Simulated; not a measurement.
# How the atoms of CdGeAs₂ vibrate

CdGeAs₂, tetragonal, space group I4̄2d (No. 122), a = 5.874 Å and c = 11.226 Å. Drawn is one of the zone-centre modes. The arrows give direction and relative size of each atom's displacement. Modes computed with LDA by linear response (a plane-wave cutoff of 420 eV and 8 × 8 × 8 k-points), at the computed lattice constants.

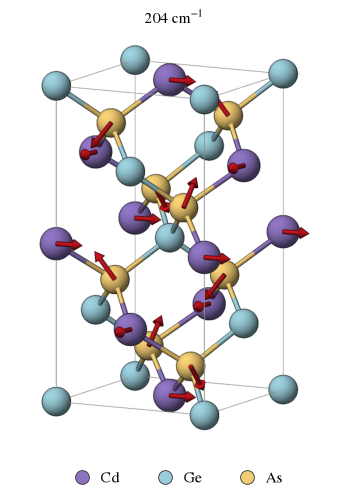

The mode at 204 cm⁻¹: As has 67 % of the kinetic energy.

Measured cost: 15 s on 1 × NVIDIA GB200 (shared by up to 2 runs) with 16 threads of Arm Neoverse V2, shared host (DFPT phonons, LDA, CdGeAs2, 8 atoms, k-mesh 8×8×8, cutoff 420 eV).
